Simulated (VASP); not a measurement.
# Which magnetic order does Cr2FeS4 (Daubreelite) take?, part 2 of 3

Is Cr2FeS4 (Daubreelite) a ferromagnet or an antiferromagnet at this level? The start is a cell from a database of measured crystal structures.

VASP 6.6.1, plane waves and PAW; the level of theory is named at each step.

Still holding for the runs below: The magnetic state follows from one typed start and may not be the lowest.

So far: Set-up; Magnetic order, start order ferro.

## (2) Magnetic order, start order ferro (continued)

Level of this step: PBE, DFT+U (Cr d 3.5 eV, Fe d 4.5 eV), spin-polarised, from parallel moments; plane waves and PAW (Cr_pv, Fe, S) (VASP).

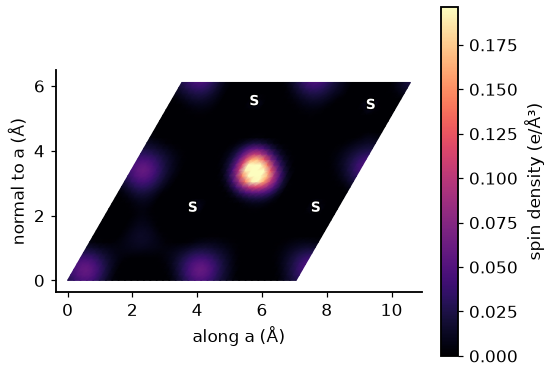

Spin density in the ac plane at fractional y = 0.346, with atoms of S within 0.2 Å of it.

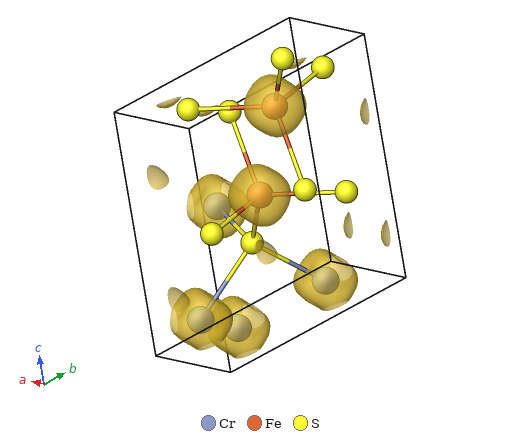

Surface of spin density = 0.37 e/Å³, which holds about 70 % of the integral of its size. Bonds to atoms that aren't drawn are left out.

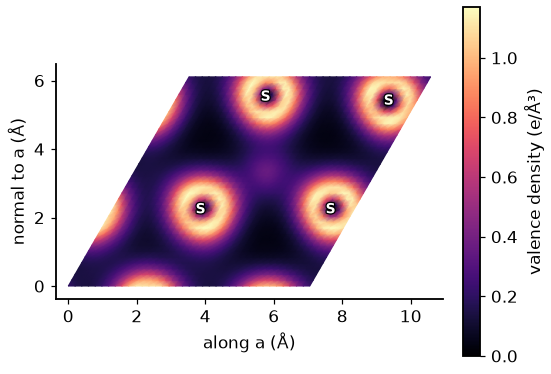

Valence density in the ac plane at fractional y = 0.346, with atoms of S within 0.2 Å of it. It is the smooth field of the valence electrons, not physical close to the nuclei.

The largest moment at the end is 3.59 μB, and the moments of the cell sum to 20.00 μB.

## (3) Magnetic order, start order antiferro

This step: PBE, DFT+U (Cr d 3.5 eV, Fe d 4.5 eV), spin-polarised, from moments of both signs; plane waves and PAW (Cr_pv, Fe, S) (VASP 6.6.1).

The input, INCAR:

```
SYSTEM = Cr2FeS4
PREC = Normal
ENCUT = 350
EDIFF = 1E-06
NELM = 150
ISMEAR = -1
SIGMA = 0.05
LREAL = .FALSE.
ALGO = Normal
GGA = PE
NBANDS = 78
ISPIN = 2
MAGMOM = 3 3 -3 -3 4 -4 0 0 0 0 0 0 0 0
LDAU = .TRUE.
LDAUTYPE = 2
LDAUL = 2 2 -1
LDAUU = 3.5 4.5 0
LDAUJ = 0 0 0
LDAUPRINT = 1
LASPH = .TRUE.
LMAXMIX = 4
LORBIT = 11
LWAVE = .FALSE.
LCHARG = .TRUE.
KPAR = 4
AMIX = 0.2
BMIX = 1E-04
AMIX_MAG = 0.8
BMIX_MAG = 1E-04
```

The input, POSCAR:

```
Cr2FeS4
1.0
    0.0000000000      4.9881500000      4.9881500000
    4.9881500000      0.0000000000      4.9881500000
    4.9881500000      4.9881500000      0.0000000000
Cr Fe S
4 2 8
Direct
    0.1250000000      0.1250000000      0.1250000000
    0.6250000000      0.1250000000      0.1250000000
    0.1250000000      0.1250000000      0.6250000000
    0.1250000000      0.6250000000      0.1250000000
    0.7500000000      0.7500000000      0.7500000000
    0.5000000000      0.5000000000      0.5000000000
    0.8845400000      0.8845400000      0.8845400000
    0.9036200000      0.3654600000      0.3654600000
    0.8845400000      0.8845400000      0.3463800000
    0.3654600000      0.9036200000      0.3654600000
    0.3463800000      0.8845400000      0.8845400000
    0.3654600000      0.3654600000      0.3654600000
    0.8845400000      0.3463800000      0.8845400000
    0.3654600000      0.3654600000      0.9036200000
```

The input, KPOINTS:

```
Automatic mesh
0
Gamma
4 4 4
0 0 0
```

Potentials, in the order of the species: Cr_pv, Fe and S (PBE family, release 64).

On the command line:

```console
> mpirun -np 4 vasp_std
```

Log:

```text
[... set-up lines as in an earlier step ...]
 entering main loop
       N       E                     dE             d eps       ncg     rms          rms(c)
DAV:   1     0.104920517780E+04    0.10492E+04   -0.43515E+04  4656   0.109E+03
DAV:   2     0.487617613499E+02   -0.10004E+04   -0.94344E+03  4186   0.348E+02
DAV:   3    -0.819233597727E+02   -0.13069E+03   -0.12409E+03  5296   0.131E+02
DAV:   4    -0.891447330249E+02   -0.72214E+01   -0.71575E+01  5012   0.351E+01
DAV:   5    -0.894746194868E+02   -0.32989E+00   -0.32956E+00  5888   0.733E+00    0.363E+01
DAV:   6    -0.800981380927E+02    0.93765E+01   -0.42987E+01  5816   0.628E+01    0.295E+01
DAV:   7    -0.813642766895E+02   -0.12661E+01   -0.12677E+01  5492   0.251E+01    0.207E+01
DAV:   8    -0.819586284829E+02   -0.59435E+00   -0.31571E+00  5746   0.157E+01    0.175E+01
DAV:   9    -0.828751354652E+02   -0.91651E+00   -0.10655E+00  5496   0.120E+01    0.106E+01
DAV:  10    -0.832395310767E+02   -0.36440E+00   -0.91244E-01  5538   0.792E+00    0.372E+00
DAV:  11    -0.833590432700E+02   -0.11951E+00   -0.21926E-01  5332   0.312E+00    0.181E+00
DAV:  12    -0.833965760384E+02   -0.37533E-01   -0.50101E-02  5872   0.302E+00    0.785E-01
DAV:  13    -0.834112737078E+02   -0.14698E-01   -0.24336E-02  5632   0.887E-01    0.456E-01
DAV:  14    -0.834169641216E+02   -0.56904E-02   -0.33837E-03  5416   0.329E-01    0.309E-01
DAV:  15    -0.834200446400E+02   -0.30805E-02   -0.16914E-03  5728   0.324E-01    0.182E-01
DAV:  16    -0.834206996673E+02   -0.65503E-03   -0.77560E-04  5968   0.144E-01    0.106E-01
DAV:  17    -0.834208168246E+02   -0.11716E-03   -0.20533E-04  5208   0.113E-01    0.378E-02
DAV:  18    -0.834208270615E+02   -0.10237E-04   -0.49832E-05  5160   0.409E-02    0.170E-02
DAV:  19    -0.834208307844E+02   -0.37229E-05   -0.93317E-06  5736   0.192E-02    0.128E-02
DAV:  20    -0.834208332260E+02   -0.24415E-05   -0.76294E-07  2712   0.890E-03    0.102E-02
DAV:  21    -0.834208387041E+02   -0.54781E-05   -0.68652E-06  5244   0.209E-02    0.736E-03
DAV:  22    -0.834208415343E+02   -0.28303E-05   -0.21763E-06  3840   0.110E-02    0.657E-03
DAV:  23    -0.834208447848E+02   -0.32504E-05   -0.24033E-06  3644   0.141E-02    0.612E-03
DAV:  24    -0.834208498351E+02   -0.50503E-05   -0.17106E-05  5792   0.365E-02    0.569E-03
DAV:  25    -0.834208535057E+02   -0.36706E-05   -0.20174E-05  6084   0.401E-02    0.483E-03
DAV:  26    -0.834208570412E+02   -0.35355E-05   -0.85918E-06  5368   0.251E-02    0.334E-03
DAV:  27    -0.834208590893E+02   -0.20481E-05   -0.29505E-06  3370   0.106E-02    0.246E-03
DAV:  28    -0.834208596398E+02   -0.55046E-06   -0.17861E-06  3544   0.735E-03
   1 F= -.83420860E+02 E0= -.83420859E+02  d E =-.529541E-06  mag=     0.0000
```

Wall time 2.1 min (4 MPI ranks of AMD EPYC 7R43, shared host); peak memory 1.3 GiB.

OUTCAR, selected parts (step 3):

```text
 Found     13 irreducible k-points:

   k-points           NKPTS =     13   k-points in BZ     NKDIM =     13   number of bands    NBANDS=     78

   NELECT =     112.0000    total number of electrons

atom =   1  type =  1  l = 2

 onsite density matrix

spin component  1

  0.9135 -0.0020 -0.0002 -0.0020 -0.0015
 -0.0020  0.9141  0.0025 -0.0020 -0.0042
 -0.0002  0.0025  0.3834  0.0014 -0.0097
 -0.0020 -0.0020  0.0014  0.9135 -0.0006
 -0.0015 -0.0042 -0.0097 -0.0006  0.3946

spin component  2

  0.0304 -0.0004  0.0013  0.0003  0.0001
 -0.0004  0.0339  0.0007 -0.0004 -0.0012
  0.0013  0.0007  0.2178 -0.0008  0.0043
  0.0003 -0.0004 -0.0008  0.0304 -0.0011
  0.0001 -0.0012  0.0043 -0.0011  0.2129

 occupancies and eigenvectors

  o =  0.0301  v =  0.0000  0.0000  0.0000  0.0000  0.0000  0.7071  0.0000 -0.0078 -0.7071 -0.0045      0.0000  0.0000  0.0000  0.0000  0.0000  0.0000  0.0000  0.0000  0.0000  0.0000
  o =  0.0307  v =  0.0000  0.0000  0.0000  0.0000  0.0000 -0.6942 -0.1902  0.0029 -0.6942 -0.0050      0.0000  0.0000  0.0000  0.0000  0.0000  0.0000  0.0000  0.0000  0.0000  0.0000
  o =  0.0340  v =  0.0000  0.0000  0.0000  0.0000  0.0000  0.1345 -0.9817  0.0034  0.1345 -0.0058      0.0000  0.0000  0.0000  0.0000  0.0000  0.0000  0.0000  0.0000  0.0000  0.0000
  o =  0.2104  v =  0.0000  0.0000  0.0000  0.0000  0.0000  0.0031  0.0077  0.5000  0.0031 -0.8660      0.0000  0.0000  0.0000  0.0000  0.0000  0.0000  0.0000  0.0000  0.0000  0.0000
  o =  0.2203  v =  0.0000  0.0000  0.0000  0.0000  0.0000 -0.0064  0.0000 -0.8660  0.0064 -0.5000      0.0000  0.0000  0.0000  0.0000  0.0000  0.0000  0.0000  0.0000  0.0000  0.0000
  o =  0.3778  v =  0.0018 -0.0000  0.8660 -0.0018  0.5000  0.0000  0.0000  0.0000  0.0000  0.0000      0.0000  0.0000  0.0000  0.0000  0.0000  0.0000  0.0000  0.0000  0.0000  0.0000
  o =  0.4002  v = -0.0024 -0.0096  0.5000 -0.0024 -0.8660  0.0000  0.0000  0.0000  0.0000  0.0000      0.0000  0.0000  0.0000  0.0000  0.0000  0.0000  0.0000  0.0000  0.0000  0.0000
  o =  0.9096  v = -0.5973 -0.5351 -0.0040 -0.5973  0.0070  0.0000  0.0000  0.0000  0.0000  0.0000      0.0000  0.0000  0.0000  0.0000  0.0000  0.0000  0.0000  0.0000  0.0000  0.0000
  o =  0.9155  v = -0.7071 -0.0000  0.0022  0.7071  0.0013  0.0000  0.0000  0.0000  0.0000  0.0000      0.0000  0.0000  0.0000  0.0000  0.0000  0.0000  0.0000  0.0000  0.0000  0.0000
  o =  0.9160  v = -0.3784  0.8447  0.0031 -0.3784 -0.0054  0.0000  0.0000  0.0000  0.0000  0.0000      0.0000  0.0000  0.0000  0.0000  0.0000  0.0000  0.0000  0.0000  0.0000  0.0000

atom =   2  type =  1  l = 2

 onsite density matrix

spin component  1

  0.9135  0.0020  0.0002 -0.0020  0.0015
  0.0020  0.9141  0.0025  0.0020 -0.0042
  0.0002  0.0025  0.3834 -0.0014 -0.0097
 -0.0020  0.0020 -0.0014  0.9135  0.0006
  0.0015 -0.0042 -0.0097  0.0006  0.3946

spin component  2

  0.0304  0.0004 -0.0013  0.0003 -0.0001
  0.0004  0.0339  0.0007  0.0004 -0.0012
 -0.0013  0.0007  0.2178  0.0008  0.0043
  0.0003  0.0004  0.0008  0.0304  0.0011
 -0.0001 -0.0012  0.0043  0.0011  0.2129

 occupancies and eigenvectors

  o =  0.0301  v =  0.0000  0.0000  0.0000  0.0000  0.0000 -0.7071 -0.0000 -0.0078  0.7071 -0.0045      0.0000  0.0000  0.0000  0.0000  0.0000  0.0000  0.0000  0.0000  0.0000  0.0000
  o =  0.0307  v =  0.0000  0.0000  0.0000  0.0000  0.0000  0.6942 -0.1902  0.0029  0.6942 -0.0050      0.0000  0.0000  0.0000  0.0000  0.0000  0.0000  0.0000  0.0000  0.0000  0.0000
  o =  0.0340  v =  0.0000  0.0000  0.0000  0.0000  0.0000 -0.1345 -0.9817  0.0034 -0.1345 -0.0058      0.0000  0.0000  0.0000  0.0000  0.0000  0.0000  0.0000  0.0000  0.0000  0.0000
  o =  0.2104  v =  0.0000  0.0000  0.0000  0.0000  0.0000 -0.0031  0.0077  0.5000 -0.0031 -0.8660      0.0000  0.0000  0.0000  0.0000  0.0000  0.0000  0.0000  0.0000  0.0000  0.0000
  o =  0.2203  v =  0.0000  0.0000  0.0000  0.0000  0.0000  0.0064 -0.0000 -0.8660 -0.0064 -0.5000      0.0000  0.0000  0.0000  0.0000  0.0000  0.0000  0.0000  0.0000  0.0000  0.0000
  o =  0.3778  v = -0.0018 -0.0000  0.8660  0.0018  0.5000  0.0000  0.0000  0.0000  0.0000  0.0000      0.0000  0.0000  0.0000  0.0000  0.0000  0.0000  0.0000  0.0000  0.0000  0.0000
  o =  0.4002  v =  0.0024 -0.0096  0.5000  0.0024 -0.8660  0.0000  0.0000  0.0000  0.0000  0.0000      0.0000  0.0000  0.0000  0.0000  0.0000  0.0000  0.0000  0.0000  0.0000  0.0000
  o =  0.9096  v =  0.5973 -0.5351 -0.0040  0.5973  0.0070  0.0000  0.0000  0.0000  0.0000  0.0000      0.0000  0.0000  0.0000  0.0000  0.0000  0.0000  0.0000  0.0000  0.0000  0.0000
  o =  0.9155  v = -0.7071  0.0000 -0.0022  0.7071 -0.0013  0.0000  0.0000  0.0000  0.0000  0.0000      0.0000  0.0000  0.0000  0.0000  0.0000  0.0000  0.0000  0.0000  0.0000  0.0000
  o =  0.9160  v = -0.3784 -0.8447 -0.0031 -0.3784  0.0054  0.0000  0.0000  0.0000  0.0000  0.0000      0.0000  0.0000  0.0000  0.0000  0.0000  0.0000  0.0000  0.0000  0.0000  0.0000

atom =   3  type =  1  l = 2

 onsite density matrix

spin component  1

  0.0304  0.0004  0.0013 -0.0003  0.0001
  0.0004  0.0339 -0.0007 -0.0004  0.0012
  0.0013 -0.0007  0.2178  0.0008  0.0043
 -0.0003 -0.0004  0.0008  0.0304  0.0011
  0.0001  0.0012  0.0043  0.0011  0.2129

spin component  2

  0.9135  0.0020 -0.0002  0.0020 -0.0015
  0.0020  0.9141 -0.0025 -0.0020  0.0042
 -0.0002 -0.0025  0.3834 -0.0014 -0.0097
[...]
o =  0.9484  v =  0.0000  0.0000  0.0000  0.0000  0.0000  0.0000  0.0160 -0.4999  0.0000  0.8659      0.0000  0.0000  0.0000  0.0000  0.0000  0.0000  0.0000  0.0000  0.0000  0.0000
  o =  0.9569  v =  0.0000  0.0000  0.0000  0.0000  0.0000 -0.0000 -0.0000  0.8660  0.0000  0.5000      0.0000  0.0000  0.0000  0.0000  0.0000  0.0000  0.0000  0.0000  0.0000  0.0000
  o =  0.9650  v =  0.0000  0.0000  0.0000  0.0000  0.0000  0.7071  0.0000  0.0000  0.7071 -0.0000      0.0000  0.0000  0.0000  0.0000  0.0000  0.0000  0.0000  0.0000  0.0000  0.0000
  o =  0.9655  v =  0.0000  0.0000  0.0000  0.0000  0.0000 -0.7071  0.0000  0.0000  0.7071 -0.0000      0.0000  0.0000  0.0000  0.0000  0.0000  0.0000  0.0000  0.0000  0.0000  0.0000
  o =  0.9694  v =  0.0000  0.0000  0.0000  0.0000  0.0000 -0.0000 -0.9999 -0.0080  0.0000  0.0139      0.0000  0.0000  0.0000  0.0000  0.0000  0.0000  0.0000  0.0000  0.0000  0.0000

 E-fermi :   5.6893

 spin component 1
 k-point     1 :       0.0000    0.0000    0.0000
  band No.  band energies     occupation
    ...
     52       3.7838      1.00000
     53       3.8443      1.00000
     54       4.9000      1.00000
     55       4.9367      1.00000
     56       4.9725      1.00000
     57       7.0211      0.00000
     58       7.1323      0.00000
     59       7.3202      0.00000
     60       7.3240      0.00000
     61       7.4744      0.00000
    ...

 k-point     2 :       0.2500    0.0000    0.0000
  band No.  band energies     occupation
    ...
     52       3.8094      1.00000
     53       3.9652      1.00000
     54       4.2066      1.00000
     55       4.8476      1.00000
     56       5.0083      1.00000
     57       6.9082      0.00000
     58       7.0636      0.00000
     59       7.1735      0.00000
     60       7.3742      0.00000
     61       7.4612      0.00000
    ...

 k-point     3 :       0.5000    0.0000    0.0000
  band No.  band energies     occupation
    ...
     52       3.8909      1.00000
     53       4.0215      1.00000
     54       4.2606      1.00000
     55       4.6255      1.00000
     56       5.0019      1.00000
     57       6.8714      0.00000
     58       6.9839      0.00000
     59       6.9924      0.00000
     60       7.2587      0.00000
     61       7.4116      0.00000
    ...

 k-point     4 :       0.2500    0.2500    0.0000
  band No.  band energies     occupation
    ...
     52       3.8619      1.00000
     53       3.9091      1.00000
     54       4.3249      1.00000
     55       4.7237      1.00000
     56       4.7780      1.00000
     57       6.7433      0.00000
     58       6.7926      0.00000
     59       7.2381      0.00000
     60       7.3529      0.00000
     61       7.5673      0.00000
    ...

  Total        9.2130410      9.5040206      9.5040206      0.0000000     -0.0000000     -0.0000000
  in kB       59.4655001     61.3436258     61.3436258      0.0000000     -0.0000000     -0.0000000
  external PRESSURE =      60.7175839 kB  Pullay stress =       0.0000000 kB

 POSITION                                       TOTAL-FORCE (eV/Angst)
 -----------------------------------------------------------------------------------
      1.24704      1.24704      1.24704         0.046759      0.040726      0.040726
      1.24704      3.74111      3.74111         0.046759     -0.040726     -0.040726
      3.74111      3.74111      1.24704         0.046759      0.040726     -0.040726
      3.74111      1.24704      3.74111         0.046759     -0.040726      0.040726
      7.48222      7.48222      7.48222         0.069541      0.000000      0.000000
      4.98815      4.98815      4.98815         0.069541      0.000000     -0.000000
      8.82444      8.82444      8.82444        -0.143233     -0.025790     -0.025790
      3.64594      6.33036      6.33036         0.061704     -0.102527     -0.102527
      6.14001      6.14001      8.82444         0.061704      0.102527     -0.102527
      6.33036      3.64594      6.33036        -0.143233      0.025790     -0.025790
      8.82444      6.14001      6.14001        -0.143233      0.025790      0.025790
      3.64594      3.64594      3.64594         0.061704      0.102527      0.102527
      6.14001      8.82444      6.14001         0.061704     -0.102527      0.102527
      6.33036      6.33036      3.64594        -0.143233     -0.025790      0.025790
 -----------------------------------------------------------------------------------
    total drift:                                0.000125      0.000011      0.000007

  FREE ENERGIE OF THE ION-ELECTRON SYSTEM (eV)
  ---------------------------------------------------
  free  energy   TOTEN  =       -83.4208596398 eV

  energy  without entropy=      -83.4208591102  energy(sigma->0) =      -83.42085938

 total charge
# of ion       s       p       d       tot
------------------------------------------
    1        0.290   6.294   4.019  10.603
    2        0.290   6.294   4.019  10.603
    3        0.290   6.294   4.019  10.603
    4        0.290   6.294   4.019  10.603
    5        0.381   0.420   6.067   6.868
    6        0.381   0.420   6.067   6.868
    7        1.322   2.470   0.000   3.793
    8        1.323   2.464   0.000   3.787
    9        1.323   2.464   0.000   3.787
   10        1.322   2.470   0.000   3.793
   11        1.322   2.470   0.000   3.793
   12        1.323   2.464   0.000   3.787
   13        1.323   2.464   0.000   3.787
   14        1.322   2.470   0.000   3.793
--------------------------------------------------
tot         12.504  45.753  28.210  86.467

 magnetization (x)
# of ion       s       p       d       tot
------------------------------------------
    1        0.027   0.032   2.986   3.045
    2        0.027   0.032   2.986   3.045
    3       -0.027  -0.032  -2.986  -3.045
    4       -0.027  -0.032  -2.986  -3.045
    5        0.031   0.054   3.518   3.602
    6       -0.031  -0.054  -3.518  -3.602
    7        0.005   0.036   0.000   0.040
    8        0.000   0.024   0.000   0.024
    9       -0.000  -0.024   0.000  -0.024
   10       -0.005  -0.036   0.000  -0.040
   11        0.005   0.036   0.000   0.040
   12        0.000   0.024   0.000   0.024
   13       -0.000  -0.024   0.000  -0.024
   14       -0.005  -0.036   0.000  -0.040
--------------------------------------------------
tot          0.000   0.000   0.000   0.000

[... 7 parts as in an earlier step ...]

[... 8 further parts left out ...]
```

The gap is read on the k-mesh alone, so it is an upper bound where the band edges lie off the mesh.

Numbers from this step:

| Property | Result |
| --- | --- |
| electronic cycles | 28 |
| free energy (TOTEN) | -83.4209 eV |
| Fermi energy | 5.689 eV |
| metallic | no |
| gap on the k-mesh | 1.333 eV |
| least direct gap on the k-mesh | 1.740 eV |

Spin moment in the PAW sphere by atom:

```
atom  spin moment in the PAW sphere (μB)
 Cr1                                3.04
 Cr2                                3.04
 Cr3                               -3.04
 Cr4                               -3.04
 Fe5                                3.60
 Fe6                               -3.60
  S7                                0.04
  S8                                0.02
  S9                               -0.02
 S10                               -0.04
 S11                                0.04
 S12                                0.02
 S13                               -0.02
 S14                               -0.04
```

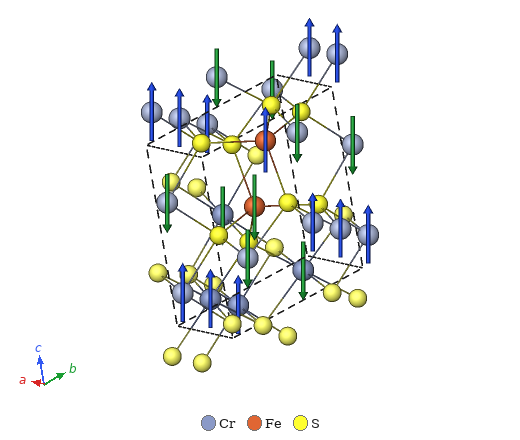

Spin moment in the PAW sphere as arrows, the longest 3.60 μB. Up and down stand for the sign. Arrows give size and sign along the axis of quantisation, drawn up and down the page. The two directions have two colours. Some periodic images of atoms are drawn too.

Force by atom:

```
atom  x (eV/Å)  y (eV/Å)  z (eV/Å)   size
 Cr1     0.047     0.041     0.041  0.074
 Cr2     0.047    -0.041    -0.041  0.074
 Cr3     0.047     0.041    -0.041  0.074
 Cr4     0.047    -0.041     0.041  0.074
 Fe5     0.070     0.000     0.000  0.070
 Fe6     0.070     0.000     0.000  0.070
  S7    -0.143    -0.026    -0.026  0.148
  S8     0.062    -0.103    -0.103  0.158
  S9     0.062     0.103    -0.103  0.158
 S10    -0.143     0.026    -0.026  0.148
 S11    -0.143     0.026     0.026  0.148
 S12     0.062     0.103     0.103  0.158
 S13     0.062    -0.103     0.103  0.158
 S14    -0.143    -0.026     0.026  0.148
```

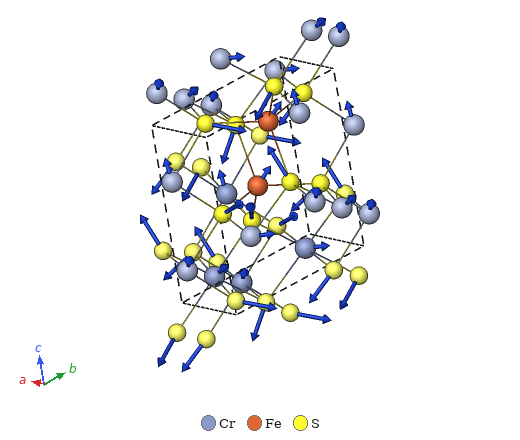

Force as arrows, the longest 0.158 eV/Å. Some periodic images of atoms are drawn too.

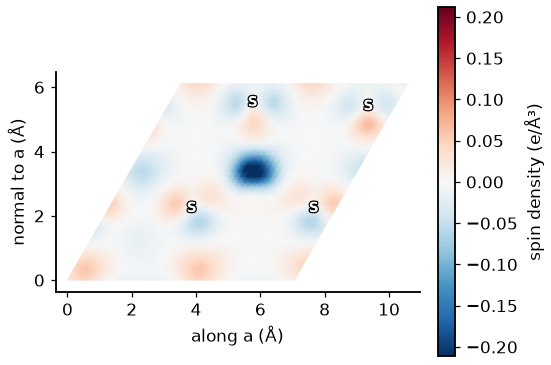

Spin density in the ac plane at fractional y = 0.346, with atoms of S within 0.2 Å of it.

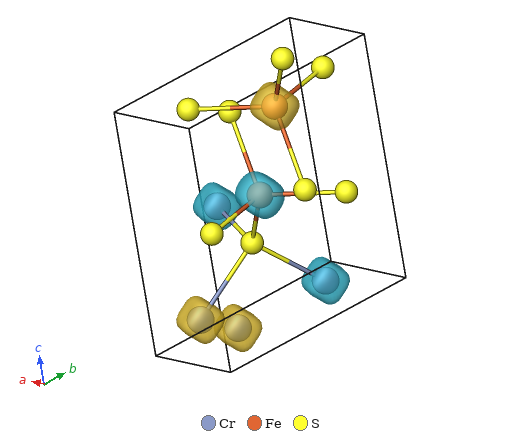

Surfaces of spin density = ±1.1 e/Å³, which hold about 50 % of the integral of its size. The two colours are the two signs. Bonds to atoms that aren't drawn are left out.

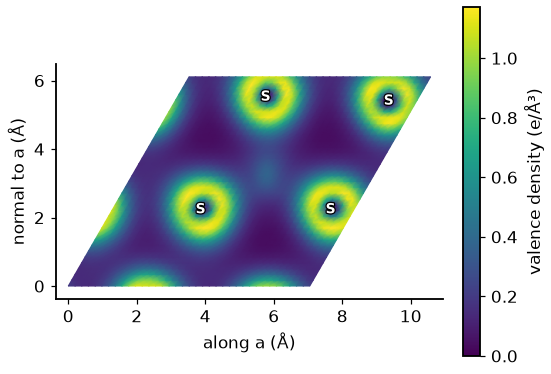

Valence density in the ac plane at fractional y = 0.346, with atoms of S within 0.2 Å of it. It is the smooth field of the valence electrons, not physical close to the nuclei.

The largest moment at the end is 3.60 μB, and the moments of the cell sum to 0.00 μB.

(Continued in part 3 of 3.)

[Lines on the potential files, build, host, timing and source positions are cut from VASP's logs without a mark.]

[Logs are printed without paths, hosts, clocks, repeated set-up lines and the standing remarks that a program may print on its own settings, such as how far it seeks lower states.]

[Hosts, paths, dates, database ids (printed as entryN), source tags and the programs' standing remarks are cut or masked in the printed files.]

[Runs that stopped without an error message from VASP are left out.]

[In band tables of VASP the shares of atoms and orbitals are scaled to a sum of 1 inside the atoms' spheres.]
